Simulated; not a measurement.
# Cost against accuracy in the optics of ZnCl2 (model structure)

Settings are changed, step by step, from a base run on ZnCl2 (model structure). The cell was made here by substitution or stacking, whether or not such a phase is known.

Method: DFT, PBE, plane-wave PAW, default files, scalar-relativistic, independent-particle optical response without local fields.

## 1. Set-up

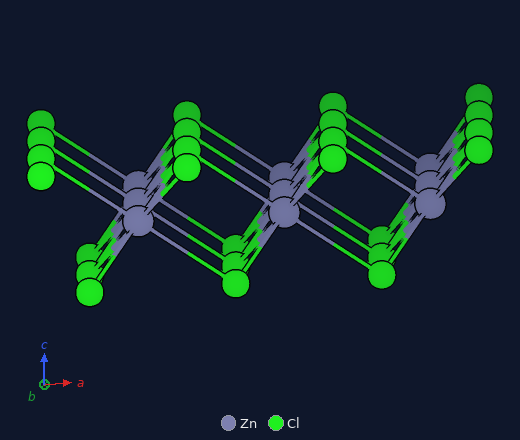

The cell as given, nearly edge on (zinc blue, chlorine green). 3×3×1 cells are drawn. Bonds to atoms that aren't drawn are left out. Some periodic images of atoms are drawn too.

The cell holds 3 atoms: 1 Zn and 2 Cl. Cell: a = 3.638 Å, b = 3.638 Å, c = 29.221 Å, α = 90.0°, β = 90.0°, γ = 60.2°. All Cd replaced by Zn in a single layer of CdCl2. Vacuum lies along c. The height across the vacuum is the one that the program set for its solve, not the one typed.

## 2. Relaxation

The structure was built or cut out here, so it is relaxed before any spectrum is computed.

This step: DFT, PBE, plane-wave PAW, default files, scalar-relativistic, relaxation.

Contents of input.yaml:

```yaml
crystal:
  lattice:
    - [3.63839515, 0.0, 0.0]
    - [1.80702624, 3.15763662, 0.0]
    - [0.0, 0.0, 18.87396684]
  atoms:
    - { symbol: Zn, position: [0.66717091, 0.66549302, 0.5] }
    - { symbol: Cl, position: [0.0, 0.0, 0.57180388] }
    - { symbol: Cl, position: [0.33434183, 0.33098603, 0.42819612] }
  periodic: [true, true, false]
kpoints:
  mp_grid: { grid: [8, 8, 1] }
scf:
  occupations: { method: fermi_dirac, width: 0.05 }
hamiltonian:
  xc: pbe
  pseudopotentials: { kind: paw }
output:
  forces: true
  stress: true
relax:
  f_tol: 0.02
  max_steps: 50
  cell: {}
```

Launch:

```sh
$ dft run input.yaml --threads 4 --pin off --max-ram 8192MiB --backend cpu --events-out ev --progress --plain --runs-dir out
```

Numbers of over 12 decimals in the logs are rounded to 6 here.

The log of the run:

```text
[...]
F+E_penalty+E_count = -5481.28743185 eV   max|allowed force component| = 1.571e-3 eV/Å   (the final SCF, on the basis selected at the relaxed cell)
  cell:  # Å, volume = 328.1597 Å³
    - [3.601171, 0.00465414, 0]
    - [1.792578, 3.120832, 0]
    - [0, 0, 29.220896]
  atoms:
    - { symbol: Zn, position: [0.667171, 0.665493, 0.322953] }
    - { symbol: Cl, position: [-7.528999552804268e-6, -0.00116332, 0.369763] }
    - { symbol: Cl, position: [0.334349, 0.332149, 0.276143] }
[key lines of the parts left out:]
SCF converged after 7 iterations
Free energy (F): -5481.287432 eV
Fermi energy:    -5.590002 eV
P = ½ c Tr σ = 0.0024 N/m
```

The job ended after 9.5 s (4 threads of Intel Xeon 6975P-C (Granite Rapids), shared host; peak memory 0.73 GiB; 35 s of CPU time).

With the open boundary the program solves in a cell lengthened to 29.2 Å along the normal; volumes below are of that cell.

Step by step:

```
step  energy less that of the first step (eV)  largest force component (eV/Å)  volume (Å³)
   1                                   0.0000                          0.0234       335.71
   2                                  -0.0040                          0.0382       331.74
   3                                   0.0039                          0.2670       326.52
   4                                  -0.0054                          0.0032       329.19
   5                                  -0.0056                          0.0016       328.16
  6*                                  -0.0052                          0.0016       328.16
```

Relaxation steps marked * repeat the geometry before them on a plane-wave basis chosen anew for their cell, so energy and pressure can jump there. Relaxation step 3 was tried and not accepted.

Forces are held to the 2 operations that the run works with; a distortion that breaks them can't arise in this run.

| cell as run | before | after | change |
| --- | --- | --- | --- |
| a (Å) | 3.638 | 3.601 | -1.0 % |
| b (Å) | 3.638 | 3.599 | -1.1 % |
| γ (°) | 60.22 | 60.05 | -0.3 % |

The atoms that moved most (Å, along periodic axes as changes of fractional coordinates times the final cell, across vacuum about the mean position):

```csv
atom,dx,dy,dz,length
Cl2,-0.002,-0.004,0.013,0.013
Cl3,0.002,0.004,-0.013,0.013
```

Final coordinates:

```
Zn Cl
1.0
     3.60117    0.00465    0.00000
     1.79258    3.12083    0.00000
     0.00000    0.00000   29.22090
Zn Cl
1 2
Direct
  0.66717 0.66549 0.32295
  0.99999 0.99884 0.36976
  0.33435 0.33215 0.27614
```

The relaxation ends with a largest force component of 0.0016 eV/Å.

## 3. Spectrum

With the density converged, the vertical transitions are summed over the zone.

This step: DFT, PBE, plane-wave PAW, default files, scalar-relativistic, independent-particle optical response without local fields.

Contents of input.yaml:

```yaml
crystal:
  lattice:
    - [3.6011712453, 0.0046541431, 0.0]
    - [1.7925779798, 3.1208324033, 0.0]
    - [0.0, 0.0, 17.74]
  atoms:
    - { symbol: Zn, position: [0.6671709133, 0.6654930167, 0.5] }
    - { symbol: Cl, position: [-7.529e-06, -0.0011633235, 0.577104695] }
    - { symbol: Cl, position: [0.3343493557, 0.3321493568, 0.422895305] }
kpoints:
  mp_grid: { grid: [9, 9, 1] }
scf:
  occupations: { method: fixed }
hamiltonian:
  xc: pbe
  pseudopotentials: { kind: paw }
output:
  optics:
    e_range: [0, 15]
    de: 0.05
    sigma: 0.1
    nscf_kmesh: { grid: [16, 16, 1] }
    bands: { spectra_wanted_up_to: 15 }
```

The log of the run:

```text
[...]
Crystal: 3 atoms, lattice volume = 199.226 Å³
Basis set: ecut = 420 eV, 3871 PW (Γ)
Bands: 17, of which v1, the nominal top of the filled ones, is band 13 counted from 1 (12 counted from 0)
[...]
k-points: 41 of 81
[...]
SCF 1 converged in 10 iterations: F = -5481.287468 eV  dr2 = 9.47e-13
[...]
SCF converged after 10 iterations
Free energy (F): -5481.287468 eV
[...]
Fermi energy:    -4.386364 eV
[...]
(head of the table of spectra)
# eps_inf(xx yy zz) = 2.019221 2.019225 1.898314
# eps_inf_bands = all
# eps_inf_summed_bands(xx yy zz) = 1.994862 1.994866 1.873599
# eps_inf_completed(xx yy zz) = 2.019221 2.019225 1.898314
# k_sum = mesh_cells
# eps2_relative_error = 0.0007
# eps_inf_relative_error = 0.0042
# f_sum_n_eff(xx yy zz) = 13.620280 13.620000 13.567084 of n_electrons = 26.000000
# f_sum_n_eff_momentum_only(xx yy zz) = 17.219550 17.219727 17.102651
# n_bands = 46
# n_bands_set_by = photon_energy
# valid_up_to_ev = 19.911344
# evaluated_top_ev = 37.950000
# all_electron_strengths = true
# band_completion = completed
# lanczos_steps = 8
# wanted_up_to_ev = 15.000000
# change_inside_cells = 0.0004 (estimated)
```

Run time: 22 s. Hardware: 4 threads; peak memory 1.9 GiB; 85 s of CPU time.

This step gave:

- static polarisability along x: 1.439 Å
- onset (0.5 % absorbance, or the direct gap if higher): 4.775 eV
- strongest absorbance peak: 7.564 eV
- peak absorbance: 20.27 %
- least direct gap on the mesh: 4.477 eV
- bands summed: 46
- spectra valid up to: 19.91 eV
- program's estimate of the k-sum error in Im epsilon: 0.07 %
- electrons in the f-sum: 13.62

The absorbance of the free sheet, E ∥ x or y has structure finer than the step of the table below, so its rows give means over 1 eV, whole bins alone (the curve runs from 0 to 15 eV). Peaks (eV: height): 6.3: 17.3, 7.5: 20.2, 9.2: 14.8, 10.2: 16.4, 11.2: 15.1, 12.7: 10.5.

Absorbance of the free sheet, E ∥ x or y against photon energy; means over each step:

```
photon energy (eV)  absorbance of the free sheet, E ∥ x or y (%)
                 3                                             0
                 4                                       0.00307
                 5                                          2.04
                 6                                          7.22
                 7                                          10.3
                 8                                          11.9
                 9                                          9.68
                10                                          12.3
                11                                          11.9
                12                                          8.85
                13                                          8.41
                14                                          6.17
```

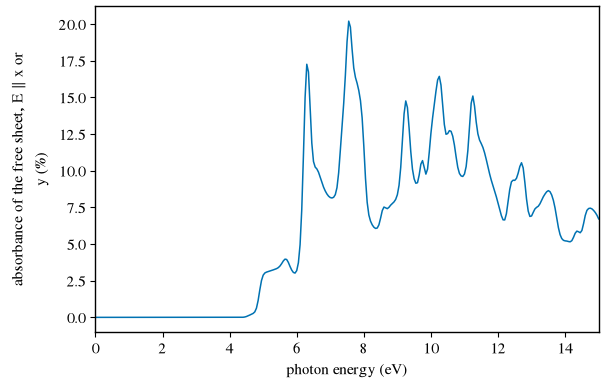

Absorbance of the free sheet, E ∥ x or y against photon energy.

## 4. Biaxial strain, x +6.0 %, y +6.0 %

How does the response follow a deformation of the cell?

input.yaml: that of step 3 with these lines changed.

```diff
@@ -2,4 +2,4 @@
   lattice:
-    - [3.6011712453, 0.0046541431, 0.0]
-    - [1.7925779798, 3.1208324033, 0.0]
+    - [3.81724152, 0.0049333917, 0.0]
+    - [1.9001326586, 3.3080823475, 0.0]
     - [0.0, 0.0, 17.74]
@@ -10,3 +10,3 @@
 kpoints:
-  mp_grid: { grid: [9, 9, 1] }
+  mp_grid: { grid: [8, 8, 1] }
 scf:
@@ -21,3 +21,3 @@
     sigma: 0.1
-    nscf_kmesh: { grid: [16, 16, 1] }
+    nscf_kmesh: { grid: [14, 14, 1] }
     bands: { spectra_wanted_up_to: 15 }
```

The log of the run:

```text
[...]
Crystal: 3 atoms, lattice volume = 223.850 Å³
Basis set: ecut = 420 eV, 4403 PW (Γ)
Bands: 17, of which v1, the nominal top of the filled ones, is band 13 counted from 1 (12 counted from 0)
[...]
k-points: 34 of 64
[...]
SCF 1 converged in 9 iterations: F = -5481.123351 eV  dr2 = 9.50e-12
[...]
SCF converged after 9 iterations
Free energy (F): -5481.123351 eV
[...]
Fermi energy:    -4.995330 eV
[...]
(head of the table of spectra)
# eps_inf(xx yy zz) = 2.017146 2.017161 1.862546
# eps_inf_bands = all
# eps_inf_summed_bands(xx yy zz) = 1.994220 1.994235 1.839088
# eps_inf_completed(xx yy zz) = 2.017146 2.017161 1.862546
# k_sum = mesh_cells
# eps2_relative_error = 0.0010
# eps_inf_relative_error = 0.0040
# f_sum_n_eff(xx yy zz) = 13.477776 13.477349 13.413056 of n_electrons = 26.000000
# f_sum_n_eff_momentum_only(xx yy zz) = 17.144692 17.144768 16.932406
# n_bands = 48
# n_bands_set_by = photon_energy
# valid_up_to_ev = 19.603332
# evaluated_top_ev = 36.150000
# all_electron_strengths = true
# band_completion = completed
# lanczos_steps = 9
# wanted_up_to_ev = 15.000000
# change_inside_cells = 0.0003 (estimated)
```

Wall time 20 s (4 threads); peak memory 1.7 GiB.

This step gave:

```
static polarisability along x                         : 1.436 Å
onset (0.5 % absorbance, or the direct gap if higher) : 4.021 eV
strongest absorbance peak                             : 9.765 eV
peak absorbance                                       : 16.16 %
least direct gap on the mesh                          : 3.893 eV
bands summed                                          : 48
spectra valid up to                                   : 19.60 eV
program's estimate of the k-sum error in Im epsilon   : 0.1 %
electrons in the f-sum                                : 13.48
```

The atoms keep their fractional positions in the strained cell; they aren't relaxed.

The absorbance of the free sheet has structure finer than the step of the table below, so its rows give means over 1 eV, whole bins alone (the curve runs from 0 to 15 eV). Peaks (eV: height): base run 6.3: 17.3, 7.5: 20.2, 9.2: 14.8, 10.2: 16.4, 11.2: 15.1, 12.7: 10.5; biaxial strain, x +6.0 %, y +6.0 % 5.7: 13.8, 6.8: 10.6, 7.5: 15.4, 9.1: 11.0, 9.8: 16.1, 10.9: 14.0, 12.4: 10.1.

The runs together. Table of absorbance of the free sheet by photon energy; means over each step:

```csv
photon energy (eV),base run (%),"biaxial strain, x +6.0 %, y +6.0 % (%)"
3,0,0
4,0.00307,1.23
5,2.04,4.15
6,7.22,8.40
7,10.3,9.51
8,11.9,7.26
9,9.68,8.93
10,12.3,9.71
11,11.9,10.5
12,8.85,7.87
13,8.41,6.54
14,6.17,5.63
```

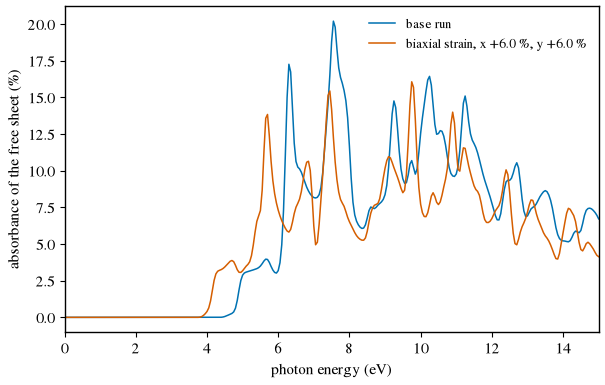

Absorbance of the free sheet against photon energy.

The static polarisability stays at 1.44 Å, the least direct gap goes from 4.48 to 3.89 eV, the onset goes from 4.78 to 4.02 eV and the strongest peak, at 7.56 eV before, now lies at 9.77 eV (another peak of like height takes the lead), at about the same cost.

## 5. Sum at the mesh points, 15×15×1

How good is the plain sum over mesh points?

input.yaml: that of step 4 with these lines changed.

```diff
@@ -2,4 +2,4 @@
   lattice:
-    - [3.81724152, 0.0049333917, 0.0]
-    - [1.9001326586, 3.3080823475, 0.0]
+    - [3.6011712453, 0.0046541431, 0.0]
+    - [1.7925779798, 3.1208324033, 0.0]
     - [0.0, 0.0, 17.74]
@@ -10,3 +10,3 @@
 kpoints:
-  mp_grid: { grid: [8, 8, 1] }
+  mp_grid: { grid: [9, 9, 1] }
 scf:
@@ -21,3 +21,4 @@
     sigma: 0.1
-    nscf_kmesh: { grid: [14, 14, 1] }
+    nscf_kmesh: { grid: [15, 15, 1] }
+    kdotp_interpolation: "off"
     bands: { spectra_wanted_up_to: 15 }
```

The log of the run:

```text
[...]
Crystal: 3 atoms, lattice volume = 199.226 Å³
Basis set: ecut = 420 eV, 3871 PW (Γ)
Bands: 17, of which v1, the nominal top of the filled ones, is band 13 counted from 1 (12 counted from 0)
[...]
k-points: 41 of 81
[...]
SCF 1 converged in 10 iterations: F = -5481.287468 eV  dr2 = 9.47e-13
[...]
SCF converged after 10 iterations
Free energy (F): -5481.287468 eV
[...]
Fermi energy:    -4.386364 eV
[...]
(head of the table of spectra)
# eps_inf(xx yy zz) = 2.019254 2.019260 1.898386
# eps_inf_bands = all
# eps_inf_summed_bands(xx yy zz) = 1.994889 1.994896 1.873612
# eps_inf_completed(xx yy zz) = 2.019254 2.019260 1.898386
# k_sum = mesh_points (output.optics.kdotp_interpolation: off)
# eps_inf_relative_error = 0.0020
# f_sum_n_eff(xx yy zz) = 13.622082 13.622113 13.567516 of n_electrons = 26.000000
# f_sum_n_eff_momentum_only(xx yy zz) = 17.222871 17.222930 17.106832
# n_bands = 46
# n_bands_set_by = photon_energy
# valid_up_to_ev = 20.069307
# evaluated_top_ev = 37.500000
# all_electron_strengths = true
# band_completion = completed
# lanczos_steps = 9
# wanted_up_to_ev = 15.000000
```

The job ended after 12 s (4 threads; peak memory 1.3 GiB; 44 s of CPU time).

This step gave:

```
static polarisability along x : 1.439 Å
least direct gap on the mesh  : 4.477 eV
bands summed                  : 46
spectra valid up to           : 20.07 eV
electrons in the f-sum        : 13.62
```

The sum runs over mesh points 0.13 Å⁻¹ apart with no interpolation, so peaks are partly noise of the mesh and static values carry its error.

The absorbance of the free sheet has structure finer than the step of the table below, so its rows give means over 1 eV, whole bins alone (the curve runs from 0 to 15 eV). Peaks (eV: height): base run 6.3: 17.3, 7.5: 20.2, 9.2: 14.8, 10.2: 16.4, 11.2: 15.1, 12.7: 10.5; sum at the mesh points, 15×15×1 6.3: 15.5, 7.1: 10.1, 7.7: 20.5, 9.3: 15.3, 10.2: 16.0, 11.2: 14.6, 12.7: 10.2.

The runs together. Absorbance of the free sheet against photon energy; means over each step:

| photon energy (eV) | base run (%) | sum at the mesh points, 15×15×1 (%) |
| --- | --- | --- |
| 3 | 0 | 0 |
| 4 | 0.00307 | 0.00180 |
| 5 | 2.04 | 1.84 |
| 6 | 7.22 | 7.47 |
| 7 | 10.3 | 10.1 |
| 8 | 11.9 | 12.1 |
| 9 | 9.68 | 9.48 |
| 10 | 12.3 | 12.2 |
| 11 | 11.9 | 12.0 |
| 12 | 8.85 | 8.82 |
| 13 | 8.41 | 8.47 |
| 14 | 6.17 | 6.15 |

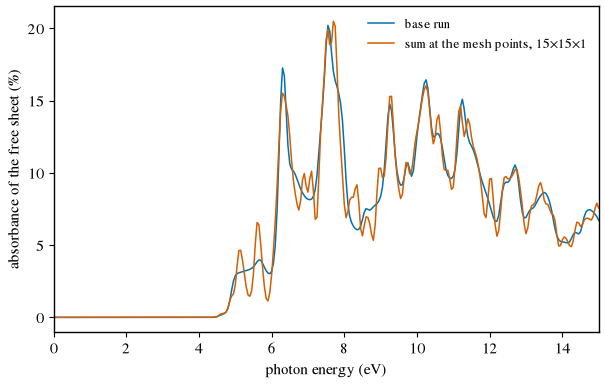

Absorbance of the free sheet against photon energy.

The static polarisability stays at 1.44 Å and the least direct gap stays at 4.48 eV, in 52 % of the base run's time.

## 6. Another setting tried

In this try the input is made faulty on purpose, to show what that does.

input.yaml: that of step 5 with these lines changed.

```diff
@@ -13,2 +13,3 @@
   occupations: { method: fixed }
+  max_iter: 60
 hamiltonian:
@@ -21,4 +22,4 @@
     sigma: 0.1
-    nscf_kmesh: { grid: [15, 15, 1] }
+    nscf_kmesh: { grid: [1, 1, 1] }
+    bands: { spectra_wanted_up_to: 15 }
     kdotp_interpolation: "off"
-    bands: { spectra_wanted_up_to: 15 }
```

The log of the run:

```text
[...]
Crystal: 3 atoms, lattice volume = 199.226 Å³
Basis set: ecut = 420 eV, 3871 PW (Γ)
Bands: 17, of which v1, the nominal top of the filled ones, is band 13 counted from 1 (12 counted from 0)
Symmetry: 2 space group operations
[...]
k-points: 41 of 81
[...]
SCF iter   1: F=—  HF=-5481.285871 eV  |F-HF|=—  |Δ(HF+E_count)|=         —  Δρ=8.59e-4  dr2=9.04e-4  ethr=1.77e-3  ⟨swp⟩=5.7  Hψ=3781  notcnv=0  defer=68
[...]
SCF iter  10: F=-5481.287468 eV  HF=-5481.287468 eV  |F-HF|=3.64e-12  |Δ(HF+E_count)|=  1.09e-11  Δρ=1.41e-8  dr2=9.47e-13  ethr=1.00e-12  ⟨swp⟩=10.8  Hψ=3684  notcnv=0
SCF 1 converged in 10 iterations: F = -5481.287468 eV  dr2 = 9.47e-13
[...]
NSCF: frozen V_eff on 1 k-points
WARN: output.optics: on 1 of the rows wanted, those up to 15.000 eV, the energy-loss function is not bounded in the bands left out, and is left empty along some axis. In full: what the bands over the 46 summed would add to eps1, eps2 and the energy-loss function is held between a lower and an upper bound (12 Lanczos steps). eps1, eps2 and their loss function (loss_summed_bands) are given on every row as the summed ba [...]
SCF converged after 10 iterations
Free energy (F): -5481.287468 eV
[...]
Internal energy: -5481.287468 eV  (E = F + TS)
E sigma→0 (E₀):  -5481.287468 eV
Fermi energy:    -4.386364 eV
[...]
--- Band table (eV; the first three rows and the last of 41) ---
  k-point 0: bands = [... 9 lower, -4.8081, -4.8055, -4.4033, -4.3970, 0.0797, 2.1445, 3.2095, 3.2686]
  k-point 1: bands = [... 9 lower, -5.0131, -4.9707, -4.6991, -4.3891, 0.4466, 2.6086, 3.2816, 3.4343]
  k-point 2: bands = [... 9 lower, -5.3284, -5.3218, -4.8716, -4.4086, 0.8898, 2.9254, 3.7574, 3.9653]
  k-point 40: bands = [... 9 lower, -6.1829, -5.8649, -4.6641, -4.6389, 0.5178, 3.4403, 4.8705, 5.1514]
```

Elapsed: 1.9 s, on 4 threads; peak memory 0.55 GiB.

The run finished. A setting was moved off its sound value on purpose, so it serves as a test and not as the result.

The fault put into the input: one k-point with the interpolation off (output.optics.kdotp_interpolation = "off" and output.optics.nscf_kmesh.grid = [1, 1, 1]).

The cure is to go back to the base run's input.

The static polarisability goes from 1.44 to 3.81 Å and the least direct gap stays at 4.48 eV, in 8.5 % of the base run's time.

The absorbance of the free sheet has structure finer than the step of the table below, so its rows give means over 1 eV, whole bins alone (the curve runs from 0 to 15 eV). Peaks (eV: height): sound run 6.3: 17.3, 7.5: 20.2, 9.2: 14.8, 10.2: 16.4, 11.2: 15.1, 12.7: 10.5; this run 4.9: 49.4, 6.5: 49.8, 7.7: 7.12, 9.2: 49.2, 11.5: 9.09, 12.6: 49.4, 13.7: 6.59.

The runs together. The absorbance of the free sheet by photon energy; means over each step:

```
photon energy (eV)  sound run (%)  this run (%)
                 3              0             0
                 4        0.00307             0
                 5           2.04          12.5
                 6           7.22          4.02
                 7           10.3          8.37
                 8           11.9          2.16
                 9           9.68          12.7
                10           12.3        0.0184
                11           11.9          2.20
                12           8.85          3.23
                13           8.41          15.1
                14           6.17          1.71
```

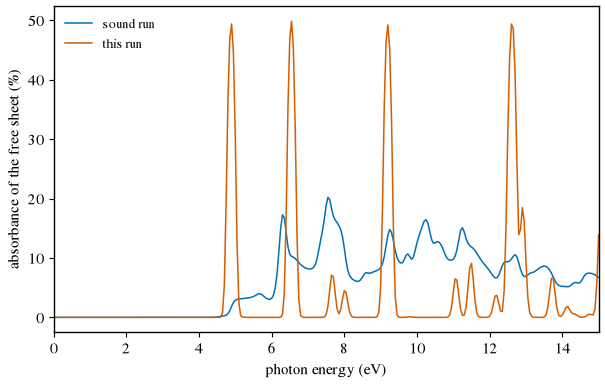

Absorbance of the free sheet against photon energy.

(Continued in part 2 of 2.)

[Logs are printed without paths, hosts, clocks, repeated set-up lines and the standing remarks that a program may print on its own settings, such as how far it seeks lower states.]

[Hosts, paths, dates, database ids (printed as entryN), source tags and the programs' standing remarks are cut or masked in the printed files.]
